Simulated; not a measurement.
# CH5AlOSi: single points with varied inputs, part 2 of 2

Gaussian basis; the settings change from run to run. The steps go on from the part before.

### 7 revPBE0/cc-pVTZ

Set apart from the defaults: finite nuclei, a point charge of -1.00 e beside it.

in.yaml reads:

```yaml
crystal:
  periodic: [false, false, false]
  atoms:
    - {symbol: C, position_ang: [-0.494521, 0.806831, -0.506749]}
    - {symbol: O, position_ang: [0.904874, 0.869777, -0.840289]}
    - {symbol: Al, position_ang: [1.649210, -0.443325, -0.008753]}
    - {symbol: Si, position_ang: [-0.645477, -0.721887, 0.668704]}
    - {symbol: H, position_ang: [-1.086626, 0.695007, -1.421080]}
    - {symbol: H, position_ang: [-0.800824, 1.740983, -0.024421]}
    - {symbol: H, position_ang: [3.191685, -0.790565, -0.064455]}
    - {symbol: H, position_ang: [-1.509692, -1.814221, 0.138180]}
    - {symbol: H, position_ang: [-1.120130, -0.388899, 2.041765]}
basis:
  gaussian: {orbitals: cc-pVTZ, nuclear_model: gaussian, point_charges: [{charge: -1.00, position_ang: [7.504, -0.908, -0.232]}]}
hamiltonian: {xc: {name: revPBE0}}
output: {forces: true}
```

Started as:

```sh
dft run in.yaml --threads 2 --pin off --events-out ev --progress --plain --max-ram 4352MiB
```

Output:

```text
Functional definition: revPBE0
  name "revPBE0"
  cite "Zhang & Yang, Phys. Rev. Lett. 80, 890 (1998) doi:10.1103/PhysRevLett.80.890"
  cite "Adamo & Barone, J. Chem. Phys. 110, 6158 (1999) doi:10.1063/1.478522"
  cite "Perdew, Burke & Ernzerhof, Phys. Rev. Lett. 77, 3865 (1996) doi:10.1103/PhysRevLett.77.3865"
  parameter a = 0.25
  parameter kappa = 1.245
  parameter beta = 0.06672455060314922
  exchange = (1 - a)*pbe_x(kappa = kappa, mu = beta*pi^2/3) + a*exact_x
  correlation = pbe_c(beta = beta)
1209 factors; their error is unknown
mean field evaluation 1: about -17631.1097 eV, gradient 5.5e1 eV
mean field evaluation 2: about -17600.7749 eV, gradient 1.3e2 eV
mean field evaluation 4: about -17637.1767 eV, gradient 9.7e0 eV
mean field evaluation 8: about -17637.4143 eV, gradient 2.9e-1 eV
mean field evaluation 16: about -17637.4144 eV, gradient 2.4e-5 eV
mean field -17637.41442424 eV, -648.1630250219 hartree, gradient 2.4e-5 eV, S^2 0.000000; 0 other end points of the search recorded, 0 dependent functions left out
the calculation of the forces begins
reference -17637.41446795 eV, -648.1630266282 hartree; 23, 23 occupied and 175, 175 virtual orbitals, 1209 factors
Total energy: -17637.41446795 eV, -648.1630266282 hartree
Atom 0 at    -0.494521     0.806831    -0.506749 Å, force    -0.056574     0.165795    -0.113501 eV/Å
Atom 1 at     0.904874     0.869777    -0.840289 Å, force    -0.325104     0.297620    -0.165577 eV/Å
Atom 2 at     1.649210    -0.443325    -0.008753 Å, force     0.694990    -0.310444     0.120270 eV/Å
Atom 3 at    -0.645477    -0.721887     0.668704 Å, force     0.116962    -0.123587     0.072675 eV/Å
Atom 4 at    -1.086626     0.695007    -1.421080 Å, force    -0.038028     0.023595    -0.024672 eV/Å
Atom 5 at    -0.800824     1.740983    -0.024421 Å, force    -0.032386     0.035121    -0.005948 eV/Å
Atom 6 at     3.191685    -0.790565    -0.064455 Å, force    -0.099125    -0.045912     0.035838 eV/Å
Atom 7 at    -1.509692    -1.814221     0.138180 Å, force    -0.132788    -0.061752    -0.022940 eV/Å
Atom 8 at    -1.120130    -0.388899     2.041765 Å, force    -0.106877     0.025353     0.094401 eV/Å
Dipole moment:     0.262696    -0.186486     0.102723 e Å
```

It took 2.6 s on 2 threads of Intel Xeon 6975P-C, shared host; peak memory 0.47 GiB.

Largest force 0.771 eV/Å, dipole 1.62 D.

### 8 wB97/cc-pVTZ-DK

Edit in.yaml of step 7 so:

```diff
@@ -13,4 +13,3 @@
 basis:
-  gaussian: {orbitals: cc-pVTZ, nuclear_model: gaussian, point_charges: [{charge: -1.00, position_ang: [7.504, -0.908, -0.232]}]}
-hamiltonian: {xc: {name: revPBE0}}
-output: {forces: true}
+  gaussian: {orbitals: cc-pVTZ-DK}
+hamiltonian: {xc: {name: wB97}}
```

Launched as before.

Output:

```text
Functional definition: wB97
  name "wB97"
  cite "Chai & Head-Gordon, J. Chem. Phys. 128, 084106 (2008) doi:10.1063/1.2834918"
  cite "Becke, J. Chem. Phys. 107, 8554 (1997) doi:10.1063/1.475007"
  parameter omega = 0.4/bohr
  parameter cx1 = 1.13116
  parameter cx2 = -2.74915
  parameter cx3 = 12.0900
  parameter cx4 = -5.71642
  parameter css1 = -2.55352
  parameter css2 = 11.8926
  parameter css3 = -26.9452
  parameter css4 = 17.0927
  parameter cos1 = 3.99051
  parameter cos2 = -17.0066
  parameter cos3 = 1.07292
  parameter cos4 = 8.88211
  # The coefficients of nought are those of the uniform gas.
  exchange = spin_sum(e_x_unif_sr(omega)*poly(b97_u_x, 1, cx1, cx2, cx3, cx4)) + exact_x_lr(omega)
  correlation = spin_sum(e_c_pw_same_spin*poly(b97_u_same, 1, css1, css2, css3, css4))
      + integral(e_c_pw_opposite_spin*poly(b97_u_opposite, 1, cos1, cos2, cos3, cos4))
1171 factors; their error is unknown
409 factors; integrals over basis functions are off by at most 3.7e-5 eV
mean field evaluation 1: about -17666.3347 eV, gradient 5.0e1 eV
mean field evaluation 2: about -17663.5849 eV, gradient 6.6e1 eV
mean field evaluation 4: about -17671.1931 eV, gradient 2.5e0 eV
mean field evaluation 8: about -17671.2113 eV, gradient 9.9e-2 eV
mean field evaluation 16: about -17671.1659 eV, gradient 6.0e-5 eV
mean field -17671.16587176 eV, -649.4033678408 hartree, gradient 6.0e-5 eV, S^2 0.000000; 0 other end points of the search recorded, 0 dependent functions left out
reference -17671.16585928 eV, -649.4033673823 hartree; 23, 23 occupied and 175, 175 virtual orbitals, 1171 factors
Total energy: -17671.16585928 eV, -649.4033673823 hartree
Relativity: scalar
```

It took 4.1 s on 2 threads of Intel Xeon 6975P-C, shared host.

### 9 PBE0/def2-mTZVPP

Set apart from the defaults: the search for lower states set to light.

Edit in.yaml of step 8 so:

```diff
@@ -13,3 +13,5 @@
 basis:
-  gaussian: {orbitals: cc-pVTZ-DK}
-hamiltonian: {xc: {name: wB97}}
+  gaussian: {orbitals: def2-mTZVPP}
+hamiltonian: {xc: {name: PBE0}}
+scf: {lower_state_search: light}
+output: {forces: true}
```

The command is unchanged.

Output:

```text
Functional definition: PBE0
  name "PBE0"
  cite "Adamo & Barone, J. Chem. Phys. 110, 6158 (1999) doi:10.1063/1.478522"
  cite "Perdew, Burke & Ernzerhof, Phys. Rev. Lett. 77, 3865 (1996) doi:10.1103/PhysRevLett.77.3865"
  parent pbe
  parameter a = 0.25
  parameter kappa = 0.804
  parameter beta = 0.06672455060314922
  exchange = (1 - a)*pbe_x(kappa = kappa, mu = beta*pi^2/3) + a*exact_x
  correlation = pbe_c(beta = beta)
1079 factors; integrals over basis functions are off by at most 1.6e-3 eV
mean field evaluation 1: about -17624.5547 eV, gradient 5.8e1 eV
mean field evaluation 2: about -17583.4975 eV, gradient 1.4e2 eV
mean field evaluation 4: about -17631.1013 eV, gradient 1.1e1 eV
mean field evaluation 8: about -17631.4193 eV, gradient 3.7e-1 eV
mean field evaluation 16: about -17631.4196 eV, gradient 6.1e-5 eV
mean field -17631.41962236 eV, -647.9427201161 hartree, gradient 6.1e-6 eV, S^2 0.000000; 0 other end points of the search recorded, 0 dependent functions left out
the calculation of the forces begins
reference -17631.41965751 eV, -647.9427214080 hartree; 23, 23 occupied and 94, 94 virtual orbitals, 1079 factors
Total energy: -17631.41965751 eV, -647.9427214080 hartree
Atom 0 at    -0.494521     0.806831    -0.506749 Å, force    -0.096780     0.059731    -0.025773 eV/Å
Atom 1 at     0.904874     0.869777    -0.840289 Å, force    -0.001735     0.157344    -0.116657 eV/Å
Atom 2 at     1.649210    -0.443325    -0.008753 Å, force     0.128350    -0.167293     0.097312 eV/Å
Atom 3 at    -0.645477    -0.721887     0.668704 Å, force    -0.055203    -0.079085     0.071738 eV/Å
Atom 4 at    -1.086626     0.695007    -1.421080 Å, force    -0.004288    -0.001965    -0.022472 eV/Å
Atom 5 at    -0.800824     1.740983    -0.024421 Å, force     0.002029     0.020745     0.008804 eV/Å
Atom 6 at     3.191685    -0.790565    -0.064455 Å, force     0.011177     0.003723    -0.004610 eV/Å
Atom 7 at    -1.509692    -1.814221     0.138180 Å, force     0.010289     0.009658     0.004046 eV/Å
Atom 8 at    -1.120130    -0.388899     2.041765 Å, force     0.006161    -0.002858    -0.012388 eV/Å
Dipole moment:    -0.042577    -0.183182     0.146137 e Å
```

Wall time 1.4 s (2 threads of Intel Xeon 6975P-C, shared host).

Largest force 0.232 eV/Å, dipole 1.14 D.

### 10 CAM-B3LYP/aug-cc-pVTZ

Options: charge +1, multiplicity 2, D3(BJ) dispersion, the search for lower states set to full.

Edit in.yaml of step 9 so:

```diff
@@ -13,5 +13,6 @@
 basis:
-  gaussian: {orbitals: def2-mTZVPP}
-hamiltonian: {xc: {name: PBE0}}
-scf: {lower_state_search: light}
-output: {forces: true}
+  gaussian: {orbitals: aug-cc-pVTZ}
+total_charge: 1
+magnetization: {spin_polarized: true, initial_magnetization: 1}
+hamiltonian: {xc: {name: CAM-B3LYP}, dispersion: d3bj}
+scf: {lower_state_search: full}
```

Launched as before.

Output:

```text
Functional definition: CAM-B3LYP
  name "CAM-B3LYP"
  cite "Yanai, Tew & Handy, Chem. Phys. Lett. 393, 51 (2004) doi:10.1016/j.cplett.2004.06.011"
  cite "Iikura, Tsuneda, Yanai & Hirao, J. Chem. Phys. 115, 3540 (2001) doi:10.1063/1.1383587"
  cite "Becke, Phys. Rev. A 38, 3098 (1988) doi:10.1103/PhysRevA.38.3098"
  cite "Lee, Yang & Parr, Phys. Rev. B 37, 785 (1988) doi:10.1103/PhysRevB.37.785"
  cite "Vosko, Wilk & Nusair, Can. J. Phys. 58, 1200 (1980) doi:10.1139/p80-159"
  parameter alpha = 0.19
  parameter beta = 0.46
  parameter omega = 0.33/bohr
  parameter ac = 0.81
  # Exact exchange under (alpha + beta erf(omega r))/r, Becke's under what is left of 1/r.
  exchange = (1 - alpha - beta)*b88_x + beta*b88_x_sr(omega) + alpha*exact_x + beta*exact_x_lr(omega)
  correlation = (1 - ac)*vwn5_c + ac*lyp_c
1437 factors; their error is unknown
567 factors; integrals over basis functions are off by at most 3.3e-5 eV
mean field evaluation 1: about -17613.5364 eV, gradient 6.7e1 eV
mean field evaluation 2: about -17467.6630 eV, gradient 1.5e2 eV
mean field evaluation 4: about -17630.4929 eV, gradient 1.5e1 eV
mean field evaluation 8: about -17631.5236 eV, gradient 3.4e-1 eV
mean field evaluation 16: about -17631.5643 eV, gradient 8.9e-3 eV
mean field evaluation 32: about -17631.5643 eV, gradient 1.3e-5 eV
mean field evaluation 64: about -17612.6246 eV, gradient 3.4e1 eV
mean field evaluation 96: about -17546.3092 eV, gradient 1.3e2 eV
mean field evaluation 128: about -17631.5643 eV, gradient 1.0e-5 eV
mean field evaluation 160: about -17631.5643 eV, gradient 1.2e-4 eV
mean field evaluation 192: about -17631.5643 eV, gradient 2.7e-4 eV
mean field evaluation 224: about -17631.5643 eV, gradient 4.6e-4 eV
mean field evaluation 256: about -17631.5643 eV, gradient 6.1e-4 eV
mean field evaluation 288: about -17631.5643 eV, gradient 1.4e-4 eV
mean field -17631.56433325 eV, -647.9480381434 hartree, gradient 7.4e-6 eV, S^2 0.759005; 12 other end points of the search recorded, 0 dependent functions left out
reference -17631.56447559 eV, -647.9480433742 hartree; 23, 22 occupied and 284, 285 virtual orbitals, 1437 factors
Total energy: -17631.72434908 eV, -647.9539186167 hartree
```

Run time: 2.8 min. Hardware: 2 threads of Intel Xeon 6975P-C, shared host; peak memory 1.7 GiB.

⟨S²⟩ 0.759.

### 11 All runs side by side

| level | charge | multiplicity | geometry | functions | energy (eV) | time |
| --- | --- | --- | --- | --- | --- | --- |
| PBE/def2-TZVP | 1 | 2 | relaxed | 166 | -17621.315 | 7.5 s |
| SPW92/def2-mTZVPP | 0 | 1 | relaxed | 117 | -17556.011 | 3.1 s |
| PBE0/def2-mTZVP | 0 | 1 | relaxed | 102 | -17631.233 | 0.95 s |
| wPBEh/6-31G | 0 | 1 | shaken | 54 | -17645.844 | 1.1 s |
| LC-wPBE/def2-mTZVPP | -1 | 2 | relaxed | 117 | -17634.457 | 7.5 s |
| revPBE0/cc-pVTZ | 0 | 1 | relaxed, point charge | 198 | -17637.414 | 2.6 s |
| wB97/cc-pVTZ-DK | 0 | 1 | relaxed | 198 | -17671.166 | 4.1 s |
| PBE0/def2-mTZVPP | 0 | 1 | relaxed | 117 | -17631.420 | 1.4 s |
| CAM-B3LYP/aug-cc-pVTZ | 1 | 2 | relaxed | 307 | -17631.724 | 2.8 min |

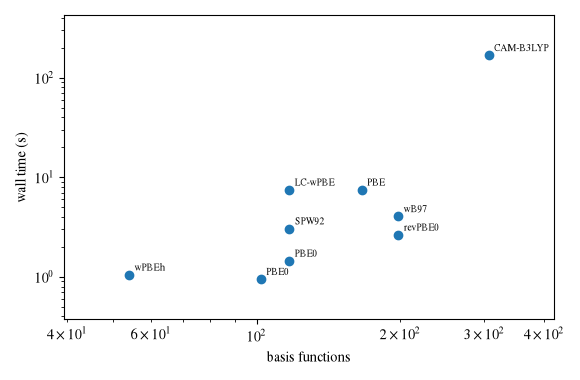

Wall time against the number of basis functions (shared host).

### 12 Results

What follows sums up all 2 parts.

| quantity | value |
| --- | --- |
| runs | 9 |
| quickest | PBE0/def2-mTZVP, 0.95 s |
| slowest | CAM-B3LYP/aug-cc-pVTZ, 2.8 min |
| spread of total energies, same state and geometry | 115.2 eV |
| dipole, same state and geometry | 1.02 to 1.14 D |

Run time spans a factor of 177, from PBE0/def2-mTZVP to CAM-B3LYP/aug-cc-pVTZ. The jobs differ in tasks and options as well as level. The totals spread over 115 eV; they can't be compared across methods or bases. Some of these runs are scalar-relativistic and others not, which shifts the totals of all-electron atoms past neon by eV; core potentials, where a basis has them, take the core out of the total altogether. At the PBE0-D4/def2-TZVP geometry and in the same state, runs without warnings or point charges leave forces up to 0.45 eV/Å (SPW92/def2-mTZVPP), against 36.0 eV/Å where the atoms were moved.
